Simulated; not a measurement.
# The complex V_N-V_Al in AlN (F-43m) at charge 0, part 2 of 2

How does the lattice of AlN (F-43m) respond to V_N-V_Al at charge 0, and which states lie at the filling edge? The model is a cell of 54 host atoms with 1 N and 1 Al taken out.

Plane-wave PAW DFT, r2SCAN; relaxation and single points of a defect supercell.

So far: The structure; Relaxing the atoms, r2SCAN.

### Step 2. Relaxing the atoms, r2SCAN (continued)

Level of this step: plane-wave PAW DFT, r2SCAN; relaxation of all atoms of a defect supercell; PAW set soft_1.

Step by step:

```csv
step,energy less that of the first step (eV),largest force component (eV/Å)
1,0.0000,2.1436
2,-1.3004,1.0358
3,-1.7766,0.2129
4,-1.7972,0.1507
5,-1.8068,0.0474
6,-1.8076,0.0111
```

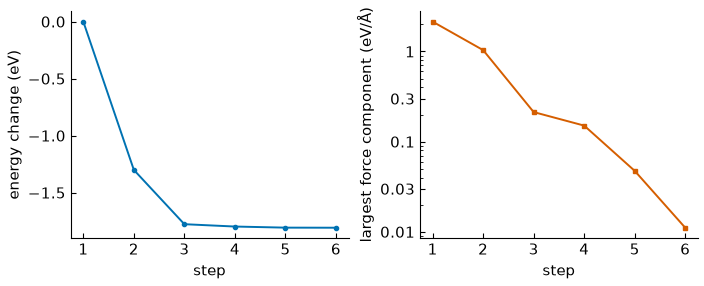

Energy and largest force along the relaxation.

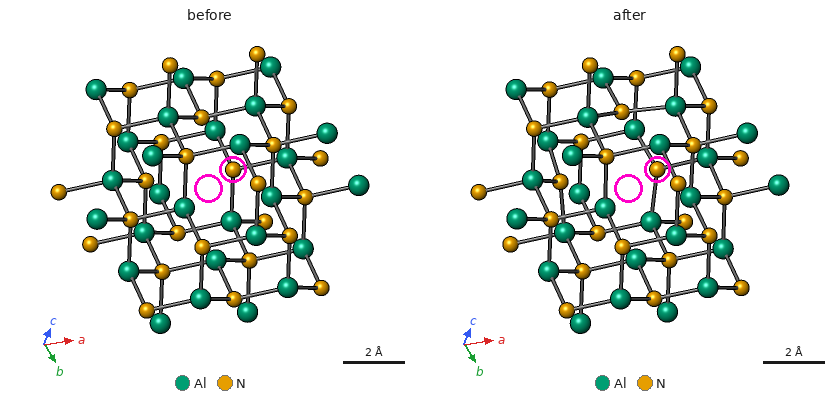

Before and after: the atoms that start within 5 Å of the centre. N28, which moves most, is ringed if it is among them. A ring with no atom in it marks the empty centre.

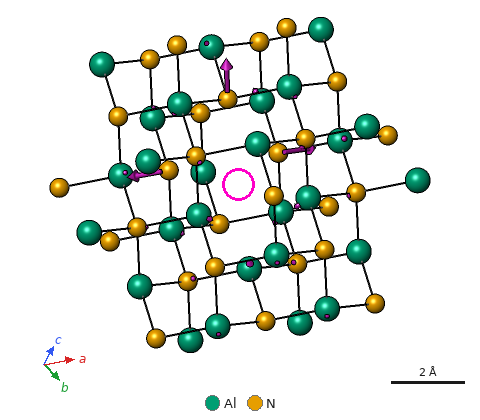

Displacements in the relaxation from the typed sites near the centre, exaggerated, the mean shift taken out; the longest in the cell stands for 0.24 Å. A ring marks the centre wherever it is empty.

The atoms that moved most (Å, from the sites as typed, ahead of the random displacement, the mean shift of all atoms taken out):

```csv
atom,dx,dy,dz,length
N28,0.140,0.140,0.132,0.238
N12,0.119,-0.109,-0.115,0.198
N24,-0.109,0.118,-0.114,0.197
Al43,0.008,-0.037,-0.011,0.039
Al31,-0.036,0.007,-0.011,0.039
Al27,0.011,0.011,0.030,0.034
Al25,0.012,0.013,-0.028,0.033
Al45,-0.025,0.005,0.003,0.026
```

The largest force component ends at 0.0111 eV/Å, within the tolerance of 0.02 eV/Å. The energy fell by 1.81 eV, counted from the randomly displaced start.

Neighbours of the ideal centre at the end:

```csv
atom,distance (Å)
Al27,2.353
Al43,2.355
Al31,2.363
N24,2.564
N12,2.572
N28,2.611
N22,3.209
N38,3.210
N10,3.214
Al39,3.216
N44,3.216
Al23,3.219
N16,3.220
N32,3.221
Al11,3.225
Al17,3.226
```

### Step 3. Single point

Defect states can disperse in a cell of this size, so the energy is taken again at a 2×2×2 shifted mesh, on the relaxed structure. This run also reports how far each state near the gap is spread, and the spin density at the nuclei.

The sampling is now a 2×2×2 shifted mesh.

The input, q0_M2.point/input.yaml:

```yaml
crystal:
  checkpoint: "../q0_M2.relax.run"
  host: checkpoint
basis:
  ecutwfc: 500
  xc_grid: 2
hamiltonian:
  xc: r2scan
  pseudopotentials: { kind: paw, paw: { folder: soft_1 } }
kpoints:
  mp_grid: { grid: [2, 2, 2], shift: [0.5, 0.5, 0.5] }
magnetization:
  spin_polarized: true
  initial_magnetization: 2
  spin_locking: { lock_magnetization: hard }
scf:
  occupations: { method: fermi_dirac, width: 0.01 }
  max_iter: 80
output:
  forces: true
  eigenvalues: true
  charged_corrections:
    epsilon: 4.64
    static_epsilon: 8.51
    defect_position: [0.375, 0.375, 0.541667]
  eigenstates: { localisation: true }
  populations: true
  efg: {}
  band_densities: [{ bands: [v1, v1] }, { bands: [c1, c1] }]
  write_density: true
  write_potential: true
  volumetric_format: npy
  elf: true
checkpoint:
  read: "../q0_M2.relax.run"
  write: "../q0_M2.point.run"
  compress: false
  write_wavefunctions: false
  write_every: 100000
```

On the command line:

```sh
$ dft run input.yaml --threads 4 --pin off --max-ram 7536MiB --backend cpu --events-out ev --progress --plain --runs-dir out
```

Numbers of over 12 decimals in the logs are rounded to 6 here.

The log of the run:

```text
[...]
crystal.checkpoint: the structure is that of <dir>, a `relax` run, at its step 6: its result, under r2scan at a charge of 0 e; 52 atoms read, 0 with a starting moment; crystal.structure_sha256 for this input is
[...]
Crystal: 52 atoms, lattice volume = 563.102 Å³
Basis set: ecut = 500 eV, 14331 PW (Γ), exchange–correlation on 144×144×144 points (8 copies of the dense FFT grid, shifted against one another)
Bands: 157, of which v1, the nominal top of the filled ones, is band 104 counted from 1 (103 counted from 0)
Symmetry: 1 space group operations
[...]
k-points: 4 of 8 (time reversal used)
[...]
Stability of the state it starts from, as read at its close in the collinear treatment: not read, because the mixer in use, unlike msr1, does not test its closes by its own steps (another_mixer); its run was given moments
Starting moments: Σ|m| = 2 μB on 52 of 52 sites; this step starts from the density that it was given
[...]
SCF iter  13: F=-24131.247606 eV  HF=-24131.247606 eV  |F-HF|=2.36e-9  |Δ(HF+E_count)|=   6.61e-8  Δρ=1.88e-6 (↑1.37e-6 ↓1.88e-6)  dr2=5.75e-8  dr2_τ=4.51e-10  dr2_m=2.17e-9  M=2.000 μB ∫|m|=2.250 μB  ethr=4.81e-11  ⟨swp⟩=17.6  Hψ=9712  notcnv=0
SCF 1 converged in 13 iterations: F = -24131.247606 eV  dr2 = 5.75e-8
[...]
this state was not tested for a lower state beside it, because the mixer in use, unlike msr1, does not test its closes by its own steps (another_mixer; see scf.mixing.algorithm and scf.lower_state_search)
SCF converged after 13 iterations
Magnetization: 2.0000 μB (105.0000 up, 103.0000 down)
Absolute magnetization: 2.2542 μB (∫|ρ↑−ρ↓|, with the PAW one-centre terms)
[...]
Per-site moments (μB) at R_I (Å): [(4.66121573816883e-6, 0.779365), (-0.00119075, 0.774259), (6.21325819762113e-5, 0.774259), [... 49 left out ...]
Free energy (F): -24131.247606 eV
[...]
Internal energy: -24131.247591 eV  (E = F + TS)
E sigma→0 (E₀):  -24131.247598 eV
Entropy (-TS):   -0.000015 eV (-0.000 meV/atom)
Fermi energy:    7.724409 (↑ 8.826881, ↓ 7.724409) eV
[...]
--- Forces (eV/Å), atoms counted from 1 ---
  atom   1  Al     0.02442131     0.02911115     0.07684271
  atom   2  N     -0.00349850    -0.01004524    -0.12573129
  [... 7 atoms left out ...]
  atom  10  N     -0.04122952     0.01594251     0.04140206
  [... 1 atom left out ...]
  atom  12  N     -0.09499606     0.03895832     0.02491690
  [... 9 atoms left out ...]
  atom  22  N      0.01946378    -0.04380962     0.04108338
  [... 1 atom left out ...]
  atom  24  N      0.04043843    -0.09722499     0.02123912
  [... 2 atoms left out ...]
  atom  27  Al    -0.17230168    -0.17153779    -0.15058075
  atom  28  N     -0.10470151    -0.10893985    -0.13385142
  [... 2 atoms left out ...]
  atom  31  Al     0.19496081    -0.18019724     0.18669441
  [... 6 atoms left out ...]
  atom  38  N      0.03204189    -0.10266113     0.04407294
  atom  39  Al     0.04007220     0.09656573    -0.21995769
  [... 3 atoms left out ...]
  atom  43  Al    -0.18405546     0.20070752     0.18698672
  [... 9 atoms left out ...]
  max |Σ_I F_I| component: 5.24e-3 eV/Å
--- PAW observables at the nuclei: V_zz in 10²¹ V/m², potentials from the cell's mean, atoms counted from 1 ---
  [... 18 lines on atoms farther from the defect left out ...]
  atom  10  N  V_zz =    +1.195967   η = 0.2613   by run symmetry: allowed
            electrostatic potential = -515.812293 V   contact ρ = 1411.160111 e/Å³   contact ρ_s (e/Å³): all electrons +0.002750, valence +0.006578
  [... 2 lines on atoms farther from the defect left out ...]
  atom  12  N  V_zz =    +5.578398   η = 0.0109   by run symmetry: allowed
[...]
atom  22  N  V_zz =    +1.197566   η = 0.2592   by run symmetry: allowed
[...]
atom  24  N  V_zz =    +5.541230   η = 0.0114   by run symmetry: allowed
[...]
atom  27  Al V_zz =    +3.072878   η = 0.1455   by run symmetry: allowed
[...]
atom  28  N  V_zz =    +6.833226   η = 0.0206   by run symmetry: allowed
[...]
atom  31  Al V_zz =    +3.005854   η = 0.2063   by run symmetry: allowed
[...]
atom  38  N  V_zz =    +1.206544   η = 0.3159   by run symmetry: allowed
[...]
atom  39  Al V_zz =    -1.119338   η = 0.4946   by run symmetry: allowed
[...]
atom  43  Al V_zz =    +2.991222   η = 0.2093   by run symmetry: allowed
[...]
--- Band table (eV; the first three rows and the last of 8) ---
[...]
[... further k-points left out ...]
--- Löwdin populations: 52 sites ---
  site symbol       q [e]    m [muB]
     0     Al      1.8834     0.0002
     1      N      6.0538    -0.0013
  [... 7 atoms left out ...]
     9      N      6.0388     0.0035
  [... 1 atom left out ...]
    11      N      5.8815     0.5389
  [... 9 atoms left out ...]
    21      N      6.0388     0.0035
  [... 1 atom left out ...]
    23      N      5.8828     0.5360
  [... 2 atoms left out ...]
    26     Al      2.0997     0.0394
    27      N      5.8415     0.6331
  [... 2 atoms left out ...]
    30     Al      2.1038     0.0411
  [... 6 atoms left out ...]
    37      N      6.0376     0.0062
    38     Al      1.8919    -0.0165
  [... 3 atoms left out ...]
    42     Al      2.1043     0.0410
  [... 9 atoms left out ...]
  spilling = 0.008119 (of n_electrons = 208.000000)
--- Band densities, each state counted as filled ---
  window                                       electrons  max residual (eV)  cut levels
  bands: [v1, v1]                    1.000000 + 1.000000             2.7e-4           0
  bands: [c1, c1]                    1.000000 + 1.000000             2.7e-4           0
```

Run time: 3.2 min. Hardware: 4 threads of Arm Neoverse N1, shared host; peak memory 2.8 GiB; 12 min of CPU time.

Under r2SCAN at a 2×2×2 shifted mesh the largest force component on this structure is 0.23 eV/Å, so it isn't at rest in these settings.

From eigenstates.tsv, first k-point; energies on the run's zero. The participation number counts the atoms that a state is spread over, of 52; bands count from 0.

```csv
spin,band,energy (eV),occupation,participation,largest share on,share
down,97,5.940,1.00,25.0,N28,0.09
down,98,5.987,1.00,23.7,N52,0.08
down,99,6.087,1.00,32.2,N50,0.05
down,100,6.108,1.00,24.3,N28,0.09
down,101,6.577,1.00,6.9,N24,0.23
down,102,7.082,1.00,10.4,Al43,0.17
down,103,7.997,0.00,3.4,N28,0.52
down,104,8.090,0.00,3.7,N12,0.37
down,105,10.883,0.00,16.6,Al43,0.13
down,106,11.225,0.00,17.6,Al27,0.14
down,107,11.464,0.00,47.6,Al3,0.03
up,99,5.867,1.00,27.9,N28,0.06
up,100,6.023,1.00,28.4,N48,0.06
up,101,6.048,1.00,30.1,N50,0.06
up,102,6.172,1.00,8.3,N28,0.27
up,103,6.532,1.00,5.0,N24,0.30
up,104,6.893,1.00,9.5,Al43,0.18
up,105,10.767,0.00,14.5,Al27,0.15
up,106,11.124,0.00,14.1,Al27,0.15
up,107,11.419,0.00,47.6,Al3,0.03
up,108,11.609,0.00,44.2,Al27,0.05
up,109,11.639,0.00,41.9,Al31,0.05
```

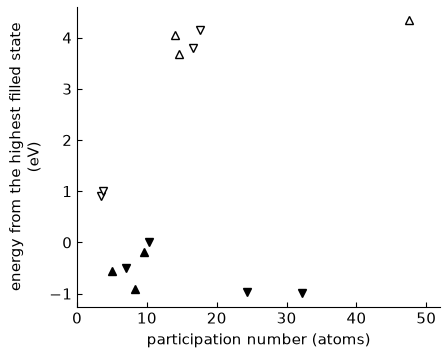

States next to the filling edge at the first k-point: energy against spread. Filled marks are occupied, open marks empty; triangles up and down are the spins.

Under r2SCAN at the first k-point of a 2×2×2 shifted mesh, the highest filled state is spin down, spread over 10 of 52 atoms, and the lowest empty one, 0.91 eV above it, is spin down, spread over 3 of 52 atoms.

Valence electrons by atom (Löwdin), nearest atoms first, with the excess over far atoms of the same element, which can also hold differences between inequivalent host sites (the log counts sites from 0):

```csv
atom,distance from the centre (Å),electrons,excess
Al27,2.35,2.100,0.215
Al43,2.35,2.104,0.219
Al31,2.36,2.104,0.219
N24,2.56,5.883,-0.163
N12,2.57,5.882,-0.165
N28,2.61,5.841,-0.205
N22,3.21,6.039,-0.007
N38,3.21,6.038,-0.008
```

The largest moments in the atoms' spheres: N28 0.43, N12 0.36, N24 0.36, N46 0.05, N34 0.05, N52 0.05 μB.

Isotropic hyperfine couplings from the contact spin densities (Fermi contact term with core polarisation, no dipolar part), the largest:

```csv
atom,isotope,distance from the centre (Å),contact spin density (e/Å³),A (MHz)
N28,14N,2.61,0.650,15.6
N12,14N,2.57,0.595,14.2
N24,14N,2.56,0.594,14.2
Al25,27Al,3.93,-0.141,-12.2
Al45,27Al,3.23,-0.138,-11.9
Al33,27Al,3.24,-0.138,-11.9
Al7,27Al,3.91,-0.127,-11.0
Al19,27Al,3.91,-0.127,-10.9
Al27,27Al,2.35,0.126,10.9
Al17,27Al,3.23,-0.123,-10.6
```

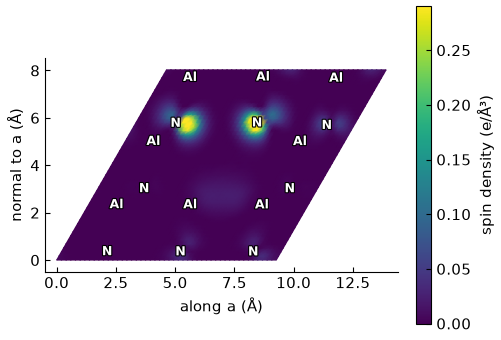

Spin density in the ac plane at fractional y = 0.375, through the centre, with atoms of Al and N within 0.45 Å of it.

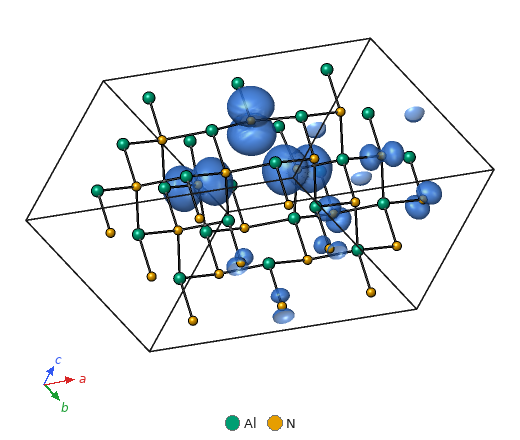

Surface of spin density = 0.028 e/Å³, which holds about 70 % of the integral of its size.

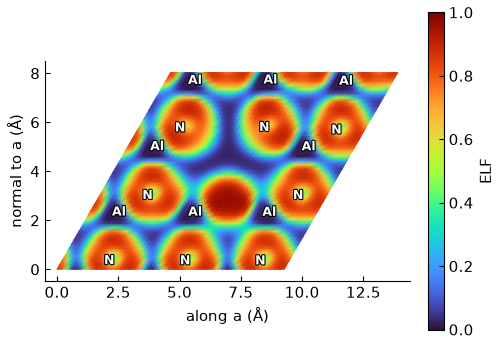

ELF in the ac plane at fractional y = 0.375, through the centre, with atoms of Al and N within 0.45 Å of it. It is the smooth field of the valence electrons, not physical close to the nuclei.

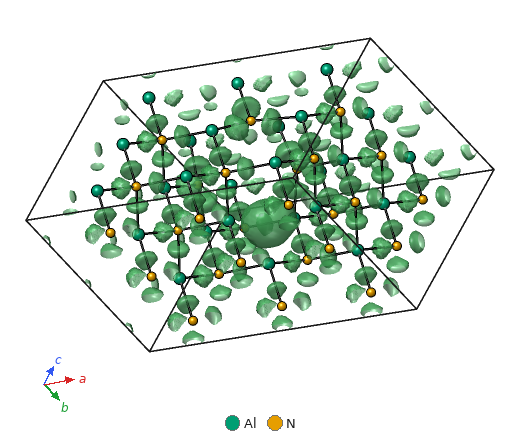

Surface of ELF = 0.85.

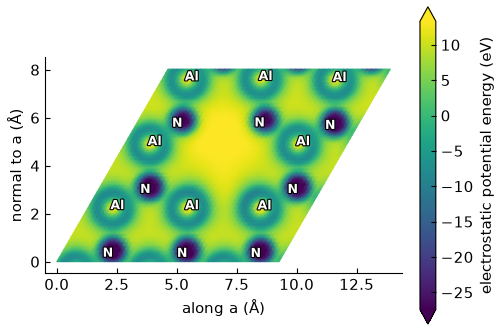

Electrostatic potential energy in the ac plane at fractional y = 0.375, through the centre, with atoms of Al and N within 0.45 Å of it. With pseudopotentials it is smooth inside the atoms' cores, unlike the true potential.

From the caveats of place-levels on the r2SCAN run of this state at a 2×2×2 shifted mesh, each cut to its opening words:

- charge 0 (2 μB): the far atoms show a dipole or second moment of the defect's charge, for which the correction takes or leaves out 0.212 eV: further moments aren't read, and [...]
- charge 0 (2 μB): flagged: stability check not made

### Step 4. Results

```yaml
charge: 0
total_moment: 2.00 μB, locked in the input
energy_gained_in_the_first_finished_relaxation_of_this_state_as_set_up: 1.81 eV, from the randomly displaced start
largest_displacement_from_the_ideal_sites: 0.24 Å
atoms_nearest_to_the_centre: Al 2.35, Al 2.35, Al 2.36, N 2.56, N 2.57, N 2.61 Å
highest_filled_state_at_the_first_k_point: spin down, spread over 10 of 52 atoms
lowest_empty_state_at_the_first_k_point: 0.91 eV above it, spin down, spread over 3 of 52 atoms
largest_moment_in_an_atom_s_sphere: 0.43 μB on N28
```

**Reading.** At charge 0 the cell relaxes by 1.81 eV from its start (a figure that depends in part on that start) in its first finished relaxation; after the last one (r2SCAN) atoms stand up to 0.24 Å from the ideal sites; at the first k-point the highest filled state is spread over 10 of 52 atoms and the lowest empty one lies 0.91 eV above it. place-levels (r2SCAN) holds charge 0 at 0 μB (lowest) and 2 μB (0.00 eV over the lowest), and puts (+1/0) at 1.40 eV and (0/−1) at 1.87 eV above the valence top, with a gap of 3.92 eV. The energy fell by 1.808 eV from the randomly displaced start; against the sites as typed, N28 ends farthest off, by 0.24 Å, once the mean shift is taken out. Keep in mind: r2SCAN makes the gap too small and tends to spread out bound carriers; force components of up to 0.23 eV/Å remain in a run at the final settings.

[Logs are printed without paths, hosts, clocks, repeated set-up lines and the standing remarks that a program may print on its own settings, such as how far it seeks lower states.]

[Hosts, paths, dates, database ids (printed as entryN), source tags and the programs' standing remarks are cut or masked in the printed files.]

[A defect's name tells the site on which it was built; relaxed atoms can leave that site.]

[For some hosts the program warned that the k-mesh of the response run may be too coarse for force constants and the static dielectric constant; such warnings are not shown here.]
